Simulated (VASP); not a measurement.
# MgO: crystal structure

MgO (space group Fm3̄m, No. 225), with a = 4.172 Å. Cell and atoms were relaxed with PBEsol with D3(BJ) dispersion in VASP.

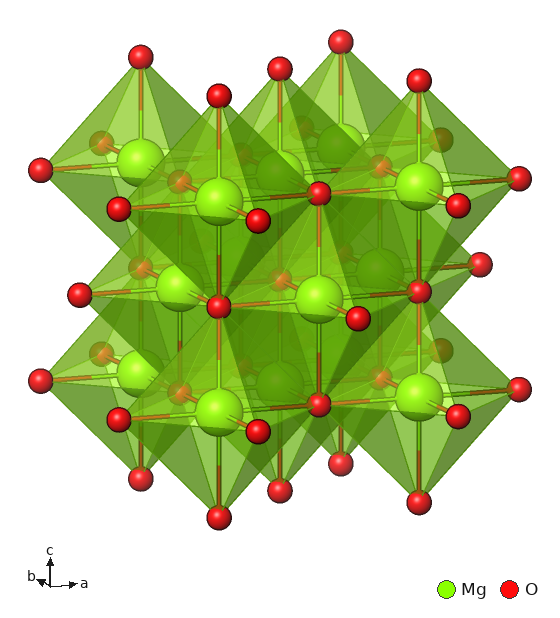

The Mg atoms sit inside the shaded polyhedra. Thin lines mark the conventional cell. Atoms beyond the cell are drawn where they complete the neighbours of those inside.

Around each Mg lie six O, at the corners of a regular octahedron, 2.09 Å away. The MgO₆ octahedra share edges and corners with one another. Each O is bound to six Mg. The bonds link all atoms into one three-dimensional net.

With 4 formula units in a cell of 72.6 Å³ the density is 3.69 g/cm³.

Cost of the run (VASP, cell relaxation, PBEsol+D3(BJ), MgO, 2 atoms, k-mesh 8×8×8, cutoff 520 eV): 16 s of wall time on 2 MPI ranks of Intel Xeon Platinum 8488C (Sapphire Rapids), shared host.
